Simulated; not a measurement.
# How many bands does the GW gap of BeTe (F-43m) need?, part 2 of 2

How do accuracy and time trade against each other in G0W0 on BeTe (F-43m)?

G0W0 on PBE, plane waves, PAW; PAW set soft_1. Known limits of the many-body steps: not at the basis limit; no spin-orbit coupling; coarse k mesh.

So far. Step 4 (291 empty bands, screening to 200 eV): Against the run with 6×6×6 mesh, 135 empty bands, screening to 120 eV, PAW set soft_1 files, the gap moves by +0.09 eV. Step 5 (Changing the k mesh: 4×4×4 mesh, 135 empty bands …): Against the run with 6×6×6 mesh, 135 empty bands, screening to 120 eV, PAW set soft_1 files, the gap moves by −0.03 eV.

### 6. Changing the frequency model: 6×6×6 mesh, 135 empty bands, screening to 120 eV, plasmon pole, PAW set soft_1 files

A plasmon pole stands in for the full frequency dependence of the screening; this run shows what that costs in accuracy.

The input, input.yaml:

```yaml
crystal:
  lattice:
    - [0.0, 2.8314587876, 2.8314587876]
    - [2.8314587876, 0.0, 2.8314587876]
    - [2.8314587876, 2.8314587876, 0.0]
  atoms:
    - { symbol: Be, position: [0.0, 0.0, 0.0] }
    - { symbol: Te, position: [0.75, 0.75, 0.75] }
kpoints:
  mp_grid: { grid: [6, 6, 6] }
hamiltonian:
  xc: pbe
  pseudopotentials: { kind: paw, paw: { folder: soft_1 } }
scf:
  occupations: { method: fixed }
gw:
  n_empty_bands: 135
  ecut_chi: 120
  qp_bands: [v2, c2]
  qp_kpoints: band_edges
  screening: { model: godby_needs }
```

On the command line:

```
$ dft run input.yaml --threads 3 --pin off --max-ram 92160MiB --backend cuda --events-out ev --progress --plain --runs-dir out --devices 1 --max-vram 13GiB
```

Numbers of over 12 decimals in the logs are rounded to 6 here.

Output:

```text
GPUs: using 1 of 1 available (devices: 1).
[...]
GPU FFT provider: cuFFT
GPU libraries: cuBLAS 13.8.2, cuFFT 12.4.0, cuSOLVER 12.3.4
Crystal: 2 atoms, lattice volume = 45.401 Å³
Basis set: ecut = 420 eV, 893 PW (Γ)
Bands: 13, of which v1, the nominal top of the filled ones, is band 9 counted from 1 (8 counted from 0)
Symmetry: 24 space group operations
[...]
k-points: 16 of 216 (time reversal used)
[...]
1    11     11.3488    -6.3976    -4.2832   -11.0336  0.7936    11.7025    11.7016  root
[...]
12     8      4.5989   -15.2930     1.9234   -12.5032  0.7830     3.7267     3.7325  root
    12     9      4.5989   -15.2930     1.9234   -12.5032  0.7830     3.7267     3.7325  root
    12    10      9.2029    -5.5033    -3.7178    -9.3204  0.8112     9.3022     9.3021  root
    12    11      9.8793    -6.3691    -3.7867   -10.2666  0.8050     9.9901     9.9900  root
[key lines of the parts left out:]
SCF converged after 6 iterations
Free energy (F): -7073.534513 eV
Fermi energy:    7.177692 eV
```

Run time: 18 s. Hardware: 1 × NVIDIA H100 80GB HBM3 (shared by 6 runs) with 3 threads of AMD EPYC 7R13 (Zen 3), shared host; peak memory 1.2 GiB; 24 s of CPU time.

This step gave:

| Quantity | Value |
| --- | --- |
| bands summed | 144 |
| plasmon-pole fit frequency | 23.38 eV |
| RPA ε∞ on this mesh (eigenvalues) | 7.335, 7.335, 7.335 |
| plane waves in the screening matrix | 137 |
| G0W0 gap on the mesh | 2.804 eV |
| k of the valence top | 0, 0, 0 |
| k of the conduction bottom | 0, -0.5, -0.5 |
| starting gap on the mesh | 2.025 eV |
| least direct G0W0 gap on the computed points | 4.653 eV |

Against the run with 6×6×6 mesh, 135 empty bands, screening to 120 eV, PAW set soft_1 files, the gap moves by −0.02 eV.

### 7. Changing the files: 6×6×6 mesh, 135 empty bands, screening to 120 eV, hard PAW files

Other atomic data (hard PAW) test the pseudisation: the cutoff goes from 420 to 960 eV and the valence electrons from 18 to 20, which opens shells that were frozen.

This step: G0W0 on PBE, plane waves, PAW.

input.yaml, the sections that differ from step 6:

```yaml
hamiltonian:
  xc: pbe
  pseudopotentials: { kind: paw, source: dft }
gw:
  n_empty_bands: 135
  ecut_chi: 120
  qp_bands: [v2, c2]
  qp_kpoints: band_edges
  screening: { model: contour_deformation }
# crystal, kpoints, scf: as in step 6
```

Output:

```text
GPUs: using 1 of 1 available (devices: 1).
[...]
GPU FFT provider: cuFFT
GPU libraries: cuBLAS 13.8.2, cuFFT 12.4.0, cuSOLVER 12.3.4
Crystal: 2 atoms, lattice volume = 45.401 Å³
Basis set: ecut = 960 eV, 3119 PW (Γ)
Bands: 14, of which v1, the nominal top of the filled ones, is band 10 counted from 1 (9 counted from 0)
Symmetry: 24 space group operations
[...]
k-points: 16 of 216 (time reversal used)
[...]
1    12     12.0115    -6.3920    -4.3249   -11.0265  0.7789    12.3224    12.3212  root
[...]
12     9      5.2608   -15.2858     1.9231   -12.4973  0.7647     4.3839     4.3955  root
    12    10      5.2608   -15.2858     1.9231   -12.4973  0.7647     4.3839     4.3955  root
    12    11      9.8651    -5.4977    -3.7411    -9.3117  0.8036     9.9380     9.9380  root
    12    12     10.5422    -6.3614    -3.7892   -10.2542  0.7951    10.6460    10.6458  root
[key lines of the parts left out:]
SCF converged after 6 iterations
Free energy (F): -7385.057746 eV
Fermi energy:    7.840037 eV
```

Elapsed: 19 s, on 1 × NVIDIA H100 80GB HBM3 (shared by 6 runs) with 3 threads; peak memory 1.3 GiB; 17 s of CPU time.

This step gave:

- bands summed: 145
- RPA ε∞ on this mesh (eigenvalues): 7.344, 7.344, 7.344
- plane waves in the screening matrix: 137
- G0W0 gap on the mesh: 2.837 eV
- k of the valence top: 0, 0, 0
- k of the conduction bottom: 0, -0.5, -0.5
- starting gap on the mesh: 2.025 eV
- least direct G0W0 gap on the computed points: 4.679 eV

Against the run with 6×6×6 mesh, 135 empty bands, screening to 120 eV, PAW set soft_1 files, the gap moves by +0.008 eV.

### 8. The runs together

Times are wall times on 1 × NVIDIA H100 80GB HBM3 (shared by 6 runs) with 3 threads of AMD EPYC 7R13 (Zen 3), shared host, good to a factor of about two.

| mesh | files | frequency | bands summed | cutoff (eV) | start (eV) | G0W0 (eV) | time | host memory (GiB) |
| --- | --- | --- | --- | --- | --- | --- | --- | --- |
| 6×6×6 | PAW set soft_1 | contour deformation | 56 | 60 | 2.025 | 2.605 | 14 s | 0.99 |
| 6×6×6 | PAW set soft_1 | contour deformation | 144 | 120 | 2.025 | 2.829 | 16 s | 1.1 |
| 6×6×6 | PAW set soft_1 | contour deformation | 300 | 200 | 2.025 | 2.914 | 35 s | 1.3 |
| 4×4×4 | PAW set soft_1 | contour deformation | 144 | 120 | 2.017 | 2.794 | 12 s | 1.0 |
| 6×6×6 | PAW set soft_1 | plasmon pole | 144 | 120 | 2.025 | 2.804 | 18 s | 1.2 |
| 6×6×6 | hard PAW | contour deformation | 145 | 120 | 2.025 | 2.837 | 19 s | 1.3 |

The parts of the quasiparticle energy at the two band edges (eV; QP = start + Σx + Σc − Vxc):

| run | edge | start | Σx | Σc | Vxc | Z | QP |
| --- | --- | --- | --- | --- | --- | --- | --- |
| 56 bands | valence top | 7.18 | -16.06 | 1.40 | -14.35 | 0.79 | 6.88 |
| 56 bands | conduction bottom | 9.20 | -5.50 | -3.54 | -9.32 | 0.80 | 9.48 |
| 144 bands | valence top | 7.18 | -16.06 | 0.99 | -14.35 | 0.79 | 6.47 |
| 144 bands | conduction bottom | 9.20 | -5.50 | -3.73 | -9.32 | 0.80 | 9.29 |
| 300 bands | valence top | 7.18 | -16.06 | 0.84 | -14.35 | 0.79 | 6.31 |
| 300 bands | conduction bottom | 9.20 | -5.50 | -3.79 | -9.32 | 0.80 | 9.23 |

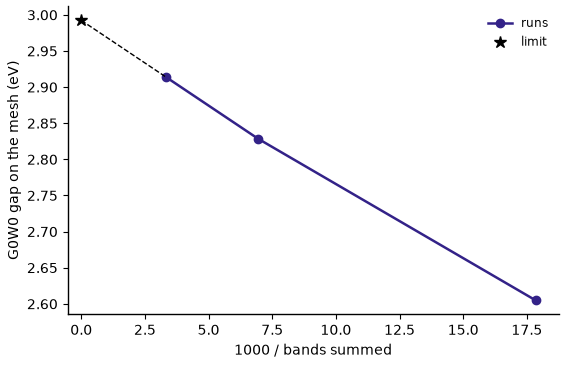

The gap against one over the number of bands; the dashed line carries the two highest rungs to the limit.

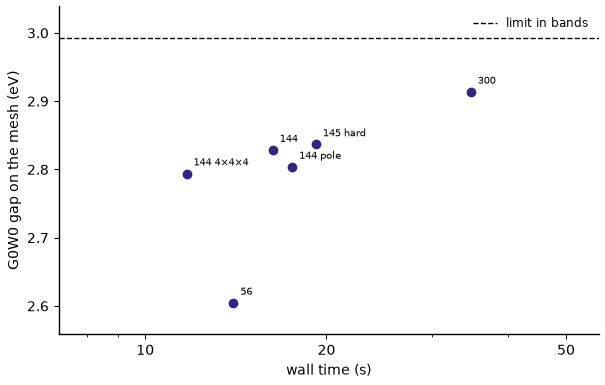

Result against wall time.

### 9. Summary of results

```
56 bands, 60 eV                     : 2.605 eV
144 bands, 120 eV                   : 2.829 eV
300 bands, 200 eV                   : 2.914 eV
estimated limit in bands and cutoff : 2.99 eV
mesh and start                      : 6×6×6, PBE
```

What this shows: A line in one over the bands through the two highest rungs gives 2.99 eV, +0.08 eV from the top rung; the pair below gives 2.97 eV, in fair agreement. The rungs stand 0.39 eV (56 bands), 0.16 eV (144 bands) and 0.08 eV (300 bands) from it. From 56 to 300 bands the gap moves by +0.31 eV while the time grows 2.5-fold. Σc changes by −0.56 eV at the valence top and −0.25 eV at the conduction bottom, so the valence edge carries most of the change. On the 4×4×4 mesh in place of 6×6×6 the gap differs by −0.03 eV, of which −0.01 eV is already in the start. The plasmon-pole model gives −0.02 eV against contour deformation, 3 % of the correction, and saved no time in this program. Hard PAW files move the gap by +0.01 eV at equal bands and cutoff, −0.0001 eV of it in the start. The cheapest rung within 0.1 eV of this estimate is that with 300 bands (35 s). The many-body steps are scalar-relativistic: spin-orbit coupling is not in them.

[Paths, hosts, dates, memory and timing lines, banners, echoed tables and standing remarks are left out of the program output.]

[Logs are printed without paths, hosts, clocks, repeated set-up lines and the standing remarks that a program may print on its own settings, such as how far it seeks lower states.]

[Runs of the session that timed out or met a known fault of the program may be left out.]

[Cells called generated may have been cut or substituted from an entry of the Crystallography Open Database or the Materials Project.]

[Hosts, paths, dates, database ids (printed as entryN), source tags and the programs' standing remarks are cut or masked in the printed files.]
